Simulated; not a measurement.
## Run report: Ba6Ti5SiO18, geometry relaxation (part 1 of 3)

System: Ba6Ti5SiO18 (defect cell, 30 atoms in the cell).
Method: DFT PBEsol, scalar-relativistic, plane waves, PAW, no spin polarisation.

The structure derives from a Materials Project entry. It belongs to a series of runs on one base structure; here: Si_Ti, charge +0, atoms relaxed at the host's cell. Figures and captions count atoms from 1; the log counts them from 0 in places.

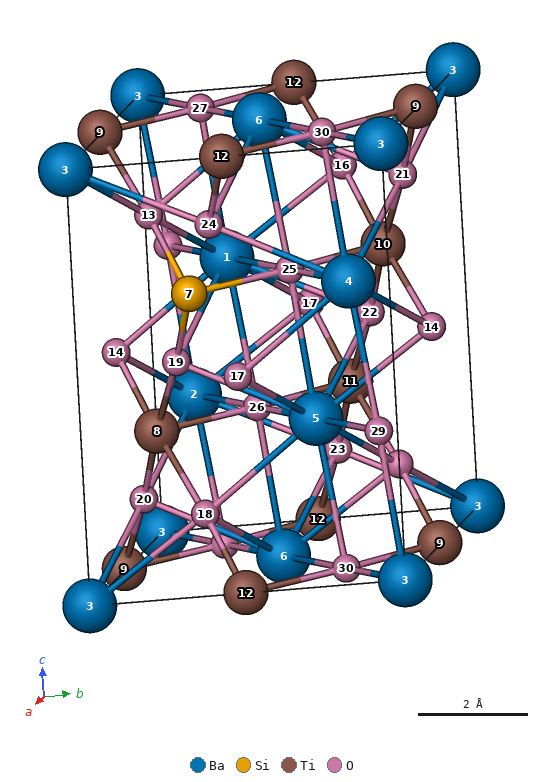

Figure 1. The starting structure (ball-and-stick view of the cell of the calculation, seen slightly off an axis; atoms are numbered from 1 in the order of the input).

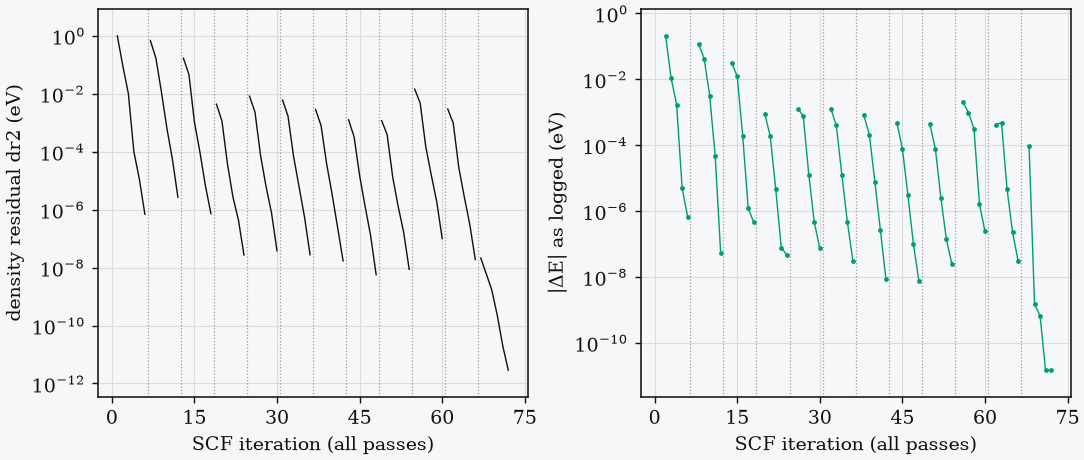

Figure 2. Convergence of the self-consistent field: density residual dr2 and size of the energy change against the SCF iteration. The dotted lines part the SCF passes of the relaxation: geometry steps, rejected trials and re-solves on a re-selected basis. The 12 passes take 6 iterations each, 72 in all.

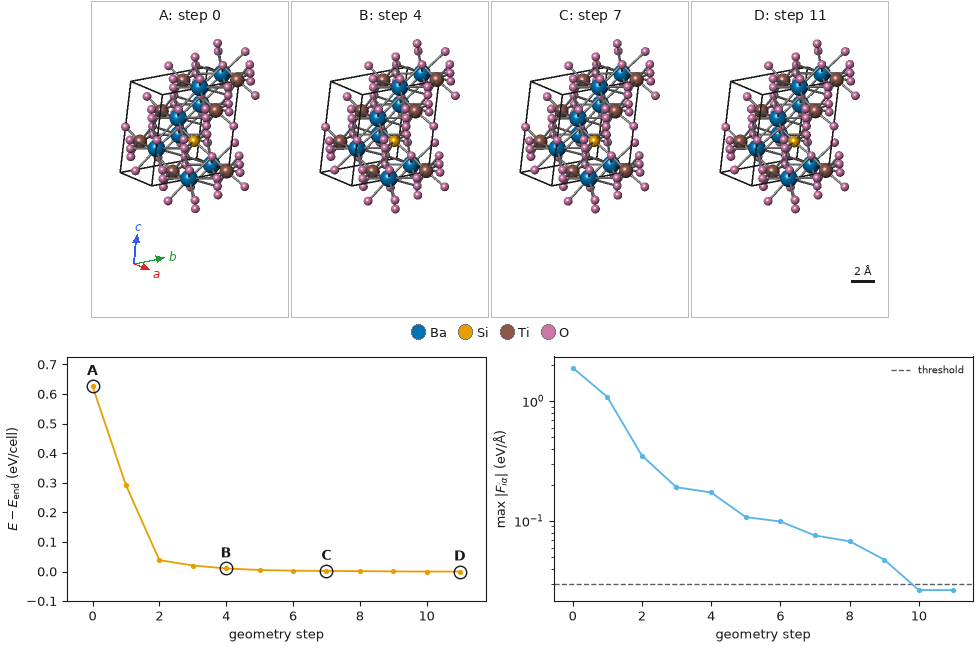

Figure 3. Frames of the relaxation (ball-and-stick view of the cell of the calculation (origin shifted), with bonded neighbours outside it, seen slightly off an axis) above the curves, on which the letters mark them (the first geometry is step 0 here and step 1 in the log).

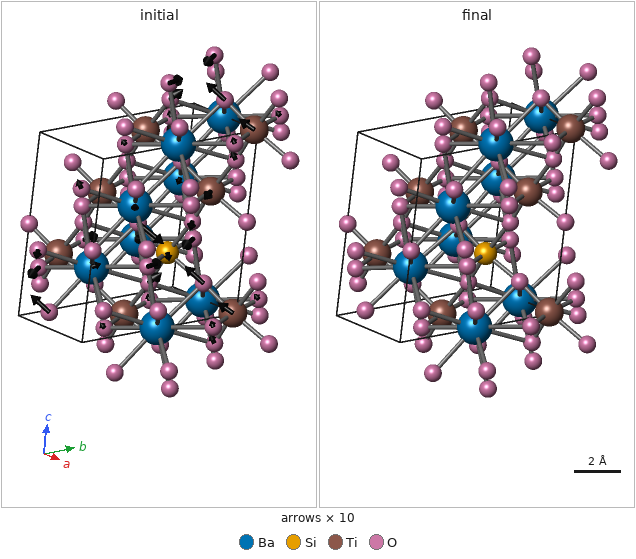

Figure 4. Before (left) and after (right) the relaxation, at one scale (ball-and-stick view of the cell of the calculation (origin shifted), with bonded neighbours outside it, seen slightly off an axis). The black arrows give the displacements, magnified 10 times. O13 moves most: 0.15 Å. By element the largest moves are O 0.15 Å, Ti 0.09 Å, Ba 0.05 Å, Si 0.04 Å. The cell stays as it was. Among the contacts that change: Ti9–O13 2.147 → 2.317 Å, Si7–O17 2.147 → 2.003 Å, Si7–O13 1.866 → 1.746 Å, Si7–O25 1.982 → 1.876 Å. Among the angles that change: Ba1–O13–Ba3 176.1° → 170.5°, Ba1–O25–Ba4 180.0° → 175.6°, Ba3–O13–Si7 93.9° → 98.0°. The energy falls by 0.627 eV per cell of the calculation in 11 geometry steps. The largest force component goes from 1.9 to 0.026 eV/Å. (Atoms are counted from 1 in the order of the input.)

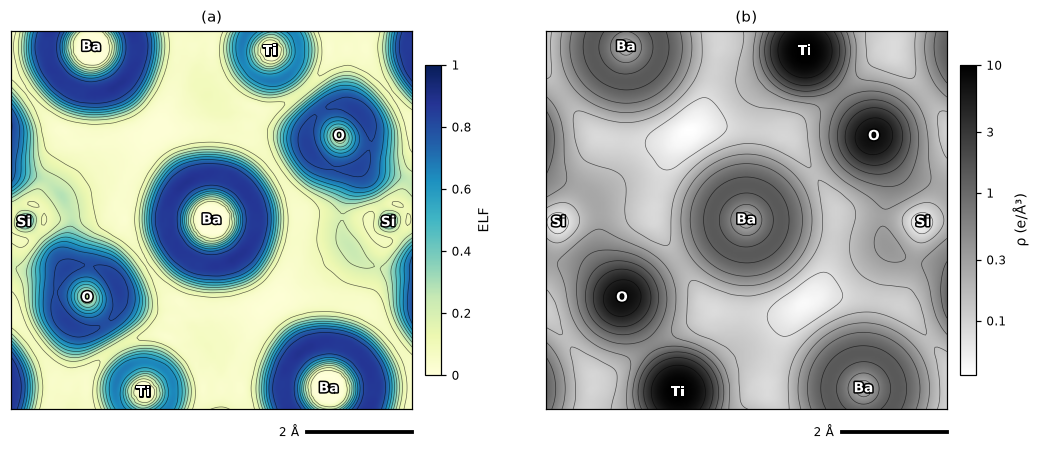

Figure 5. (a) ELF; (b) valence charge density (pseudo) on the (001) plane of the calculation cell. Atoms in the plane: Ba, Si, Ti and O. Away from the nuclei the density in this plane falls to 0.04 e/Å³ at its lowest. The strong features right at Ba and Ti lie inside the PAW spheres (semicore, d or f shells) and say nothing about bonding. The fields are those of the smooth PAW valence density.

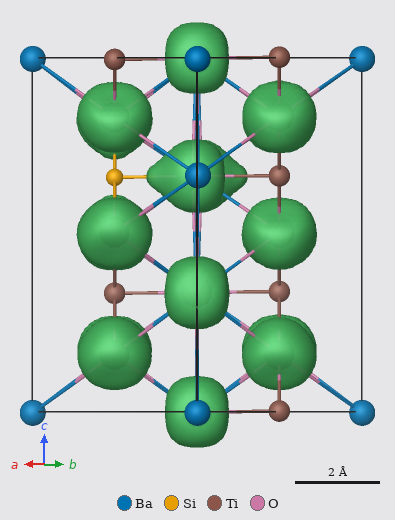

Figure 6. Isosurface of the ELF at 0.7 (green), seen along [110]. Core shells and regions of very low density are left out. Sticks mark near contacts. The outline is the calculation cell. Along the contacts the grid gives the following. Si–O (1.75 Å): the ELF peaks at about 0.85 between the atoms, which marks a shared but strongly polarised pair. Ti–O (1.83 Å): the ELF is about 0.25 at the midpoint.

The input that produced these results follows, with the program's output.

**Input file**
```yaml
crystal:
  lattice:
    - [3.9499158408, 0.0, -5.6773134618]
    - [-3.9499158408, 0.0, -5.6773134618]
    - [0.0, 8.4853537587, -2.8386567309]
  atoms:
    - { symbol: Ba, position: [0.33151737, 0.33151737, 0.6666666667] }
    - { symbol: Ba, position: [0.1648507034, 0.1648507034, 0.3333333333] }
    - { symbol: Ba, position: [0.9981840367, 0.9981840367, 0.0] }
    - { symbol: Ba, position: [0.83151737, 0.83151737, 0.6666666667] }
    - { symbol: Ba, position: [0.6648507034, 0.6648507034, 0.3333333333] }
    - { symbol: Ba, position: [0.4981840367, 0.4981840367, 1.0] }
    - { symbol: Si, position: [0.8250937907, 0.3250937907, 0.6666666667] }
    - { symbol: Ti, position: [0.658427124, 0.158427124, 0.3333333333] }
    - { symbol: Ti, position: [0.4917604574, 0.9917604574, 0.0] }
    - { symbol: Ti, position: [0.3250937907, 0.8250937907, 0.6666666667] }
    - { symbol: Ti, position: [0.158427124, 0.658427124, 0.3333333333] }
    - { symbol: Ti, position: [0.9917604574, 0.4917604574, 0.0] }
    - { symbol: O, position: [0.6744531235, 0.1744531235, 0.8303859366] }
    - { symbol: O, position: [0.5077864568, 0.0077864568, 0.4970526033] }
    - { symbol: O, position: [0.3411197902, 0.8411197902, 0.16371927] }
    - { symbol: O, position: [0.1744531235, 0.6744531235, 0.8303859366] }
    - { symbol: O, position: [0.0077864568, 0.5077864568, 0.4970526033] }
    - { symbol: O, position: [0.8411197902, 0.3411197902, 0.16371927] }
    - { symbol: O, position: [0.7563127585, 0.2563127585, 0.5029473967] }
    - { symbol: O, position: [0.5896460918, 0.0896460918, 0.1696140634] }
    - { symbol: O, position: [0.4229794252, 0.9229794252, 0.83628073] }
    - { symbol: O, position: [0.2563127585, 0.7563127585, 0.5029473967] }
    - { symbol: O, position: [0.0896460918, 0.5896460918, 0.1696140634] }
    - { symbol: O, position: [0.9229794252, 0.4229794252, 0.83628073] }
    - { symbol: O, position: [0.5893396239, 0.5893396239, 0.6666666667] }
    - { symbol: O, position: [0.4226729573, 0.4226729573, 0.3333333333] }
    - { symbol: O, position: [0.2560062906, 0.2560062906, 1.0] }
    - { symbol: O, position: [0.0893396239, 0.0893396239, 0.6666666667] }
    - { symbol: O, position: [0.9226729573, 0.9226729573, 0.3333333333] }
    - { symbol: O, position: [0.7560062906, 0.7560062906, 1.0] }
  host:
    lattice:
      - [3.9499158408, 0.0, 0.0]
      - [0.0, 2.8284512529, 2.8386567309]
      - [0.0, -2.8284512529, 2.8386567309]
    atoms:
      - { symbol: Ba, position: [0.0, 0.0036319266, 0.0036319266] }
      - { symbol: Ti, position: [0.5, 0.5164790853, 0.5164790853] }
      - { symbol: O, position: [0.5, 0.9814796896, 0.4903218797] }
      - { symbol: O, position: [0.5, 0.4903218797, 0.9814796896] }
      - { symbol: O, position: [0.0, 0.4879874188, 0.4879874188] }
basis:
  ecutwfc: 420
  xc_grid: 2
kpoints:
  mp_grid: { grid: [2, 2, 2], shift: [0.5, 0.5, 0.5] }
hamiltonian:
  xc: pbesol
scf:
  occupations: { method: gaussian, width: 0.02 }
output:
  forces: true
  stress: false
  eigenvalues: true
  charged_corrections: { defect_position: [0.82509379, 0.32509379, 0.66666667] }
  write_density: true
  write_potential: true
  elf: true
  volumetric_format: npy
relax:
  adjacent_minimum: "off"
  f_tol: 0.03
  max_steps: 40
```

Command:
```bash
dft run input.yaml --threads 8 --pin off --max-ram 16384MiB --backend cpu --events-out ev --progress --plain --runs-dir out
```

**Output**
```
Engine: dft, aarch64-unknown-linux-gnu
Pseudopotentials: kind: paw
Pseudopotential: Ba, paw, valence charge 10, recommended cutoff 420 eV (normal), Ba.paw
Pseudopotential: Si, paw, valence charge 4, recommended cutoff 420 eV (normal), Si.paw
Pseudopotential: Ti, paw, valence charge 12, recommended cutoff 420 eV (normal), Ti.paw
Pseudopotential: O, paw, valence charge 6, recommended cutoff 420 eV (normal), O.paw
Functional definition: PBEsol
  exchange = pbesol_x
  correlation = pbesol_c
Crystal: 30 atoms, lattice volume = 380.567 Å³
Basis set: ecut = 420 eV, 7453 PW (Γ), exchange–correlation on 96×96×120 points (8 copies of the dense FFT grid, shifted against one another)
Bands: 146, of which v1, the nominal top of the filled ones, is band 116 counted from 1 (115 counted from 0)
Symmetry: 2 space group operations
Space group: Cm (ITA 8), of the structure as read, at distance tolerance 7.2e-5 Å
k-points: 3 of 8 (time reversal used)
Non-local potential: Ba, projectors of the file, l = 0: 3, l = 1: 2, l = 2: 2, l = 3: 2
Non-local potential: Si, projectors of the file, l = 0: 2, l = 1: 2, l = 2: 2
Non-local potential: Ti, projectors of the file, l = 0: 3, l = 1: 2, l = 2: 3, l = 3: 1
Non-local potential: O, projectors of the file, l = 0: 2, l = 1: 2, l = 2: 1
PAW form: soft (Blöchl's): semilocal exchange-correlation on the pseudo side does not see the compensation charge
PAW frozen core: Ba, regenerated for the run's functional, and the local potential with it (the file was generated under x = pbe(κ = 0.804, μ = 0.2195149727645171), c = pbe(β = 0.06672455060314922))
PAW frozen core: Si, regenerated for the run's functional, and the local potential with it (the file was generated under x = pbe(κ = 0.804, μ = 0.2195149727645171), c = pbe(β = 0.06672455060314922))
PAW frozen core: Ti, regenerated for the run's functional, and the local potential with it (the file was generated under x = pbe(κ = 0.804, μ = 0.2195149727645171), c = pbe(β = 0.06672455060314922))
PAW frozen core: O, regenerated for the run's functional, and the local potential with it (the file was generated under x = pbe(κ = 0.804, μ = 0.2195149727645171), c = pbe(β = 0.06672455060314922))
PAW one-centre angular grid: Ba, 194 points (default); XC on 64 Gauss nodes
PAW one-centre angular grid: Si, 110 points (default); XC on 64 Gauss nodes
PAW one-centre angular grid: Ti, 590 points (default); XC on 64 Gauss nodes
PAW one-centre angular grid: O, 110 points (default); XC on 64 Gauss nodes
Initial density: superposition of atomic densities (neutral atoms: chi_scale 0, normalization atom), corrected by the library's trained network
Initial wavefunctions: pseudopotential atomic-orbital guess
Functional: x = pbesol(κ = 0.804, μ = 0.12345679012345678), c = pbesol(β = 0.046)
SCF iter   1: F=—  HF=-58309.609767 eV  |F-HF|=—  |Δ(HF+E_count)|=         —  Δρ=1.72e-2  dr2=9.80e-1  ethr=1.77e-3  ⟨swp⟩=5.7  Hψ=1795  notcnv=0  defer=20
preconditioner: auto → Resta (q_TF=auto, 2.512 Å⁻¹)  ε∞=5.6  [insulator: Δε(μ)=2.274 eV  Ē_g=12.344 eV  σ=0.020 eV  W_gap=1.00  n_scr=102 (ndim 8)  ℏωp=26.4 eV  f_vac=0.000  D(μ)=0.00/eV (n_scr^D=0)  ε∞_Penn≈5.6]
SCF iter   2: F=—  HF=-58309.403018 eV  |F-HF|=—  |Δ(HF+E_count)|=   2.07e-1  Δρ=4.35e-3  dr2=9.02e-2  ethr=4.22e-4  ⟨swp⟩=2.0  Hψ=648  notcnv=0  defer=73
SCF iter   3: F=—  HF=-58309.392216 eV  |F-HF|=—  |Δ(HF+E_count)|=   1.08e-2  Δρ=1.43e-3  dr2=1.01e-2  ethr=3.89e-5  ⟨swp⟩=2.0  Hψ=541  notcnv=0  defer=73
SCF iter   4: F=—  HF=-58309.390539 eV  |F-HF|=—  |Δ(HF+E_count)|=   1.68e-3  Δρ=1.74e-4  dr2=9.95e-5  ethr=4.35e-6  ⟨swp⟩=2.0  Hψ=753  notcnv=0  defer=73
iter 5 did not close the SCF: its close was put off for the readings that it lacked (scf_convergence_deferred on its scf_iter line)
SCF iter   5: F=-58309.390539 eV  HF=-58309.390544 eV  |F-HF|=4.95e-6  |Δ(HF+E_count)|=   5.03e-6  Δρ=5.85e-5  dr2=1.13e-5  ethr=4.29e-8  ⟨swp⟩=2.0  Hψ=757  notcnv=0  defer=73
SCF iter   6: F=-58309.390544 eV  HF=-58309.390544 eV  |F-HF|=6.80e-9  |Δ(HF+E_count)|=   6.65e-7  Δρ=1.35e-5  dr2=6.86e-7  ethr=4.88e-9  ⟨swp⟩=17.3  Hψ=4131  notcnv=0
SCF 1 converged in 6 iterations: F = -58309.390544 eV  dr2 = 6.86e-7
  greatest PAW one-centre occupation: 0.999 electrons in one spin orbital (limit 2), on the Ti atom at site 7 (counted from 0), in its partial waves of l = 0
relax step   1: F+E_penalty+E_count = -58309.39054437 eV  Δ(F+E_penalty+E_count) = +0.000e0 eV  max|allowed force component| = 1.903e0 eV/Å  Δτ_max = 0.0000 Å  (6 SCF iters, dr2 threshold 2.25e-5 eV, accepted)
Initial density: handed on by an earlier stage of this run
Initial wavefunctions: those handed on with the density
iter 1 solved again at ethr=2.90e-4 eV; its pass at ethr=3.10e-3 eV (dr2=6.74e-1 eV) is discarded
SCF iter   1: F=—  HF=-58309.887112 eV  |F-HF|=—  |Δ(HF+E_count)|=         —  Δρ=9.77e-3  dr2=6.75e-1  ethr=2.90e-4  ⟨swp⟩=1.0  Hψ=1453  notcnv=0  defer=48
preconditioner: auto → Resta (q_TF=auto, 2.512 Å⁻¹)  ε∞=5.5  [insulator: Δε(μ)=2.423 eV  Ē_g=12.418 eV  σ=0.020 eV  W_gap=1.00  n_scr=102 (ndim 8)  ℏωp=26.4 eV  f_vac=0.000  D(μ)=0.00/eV (n_scr^D=0)  ε∞_Penn≈5.5]
SCF iter   2: F=—  HF=-58309.770807 eV  |F-HF|=—  |Δ(HF+E_count)|=   1.16e-1  Δρ=4.01e-3  dr2=1.68e-1  ethr=2.90e-4  ⟨swp⟩=2.3  Hψ=547  notcnv=0  defer=48
SCF iter   3: F=—  HF=-58309.728258 eV  |F-HF|=—  |Δ(HF+E_count)|=   4.25e-2  Δρ=1.01e-3  dr2=1.17e-2  ethr=7.23e-5  ⟨swp⟩=2.7  Hψ=611  notcnv=0  defer=71
SCF iter   4: F=—  HF=-58309.725100 eV  |F-HF|=—  |Δ(HF+E_count)|=   3.16e-3  Δρ=3.96e-4  dr2=6.39e-4  ethr=5.03e-6  ⟨swp⟩=2.3  Hψ=690  notcnv=0  defer=71
SCF iter   5: F=—  HF=-58309.725053 eV  |F-HF|=—  |Δ(HF+E_count)|=   4.77e-5  Δρ=1.33e-4  dr2=5.48e-5  ethr=2.76e-7  ⟨swp⟩=2.0  Hψ=715  notcnv=0  defer=71
SCF iter   6: F=-58309.725053 eV  HF=-58309.725053 eV  |F-HF|=5.39e-7  |Δ(HF+E_count)|=   5.22e-8  Δρ=2.93e-5  dr2=2.66e-6  ethr=2.36e-8  ⟨swp⟩=18.3  Hψ=4932  notcnv=0
SCF 2 converged in 6 iterations: F = -58309.725053 eV  dr2 = 2.66e-6
[... from here on the iterations of each SCF are left out, up to the last one ...]
relax step   2: F+E_penalty+E_count = -58309.72505306 eV  Δ(F+E_penalty+E_count) = -3.345e-1 eV  max|allowed force component| = 1.086e0 eV/Å  Δτ_max = 0.1158 Å  (6 SCF iters, dr2 threshold 1.00e-4 eV, accepted)
preconditioner: auto → Resta (q_TF=auto, 2.512 Å⁻¹)  ε∞=5.6  [insulator: Δε(μ)=2.237 eV  Ē_g=12.329 eV  σ=0.020 eV  W_gap=1.00  n_scr=102 (ndim 8)  ℏωp=26.4 eV  f_vac=0.000  D(μ)=0.00/eV (n_scr^D=0)  ε∞_Penn≈5.6]
SCF 3 converged in 6 iterations: F = -58309.978380 eV  dr2 = 7.19e-7
relax step   3: F+E_penalty+E_count = -58309.97837984 eV  Δ(F+E_penalty+E_count) = -2.533e-1 eV  max|allowed force component| = 3.517e-1 eV/Å  Δτ_max = 0.0643 Å  (6 SCF iters, dr2 threshold 7.37e-5 eV, accepted)
preconditioner: auto → Resta (q_TF=auto, 2.512 Å⁻¹)  ε∞=5.6  [insulator: Δε(μ)=2.216 eV  Ē_g=12.318 eV  σ=0.020 eV  W_gap=1.00  n_scr=102 (ndim 8)  ℏωp=26.4 eV  f_vac=0.000  D(μ)=0.00/eV (n_scr^D=0)  ε∞_Penn≈5.6]
SCF 4 converged in 6 iterations: F = -58309.996704 eV  dr2 = 2.70e-8
```

Timing: the PBEsol relaxation behind this (30 atoms in its input) took 54 s (wall time) on 8 threads of Arm Neoverse V2, with a peak memory of 1.2 GiB. The machine was shared, so the time is rough. The program was a development build.
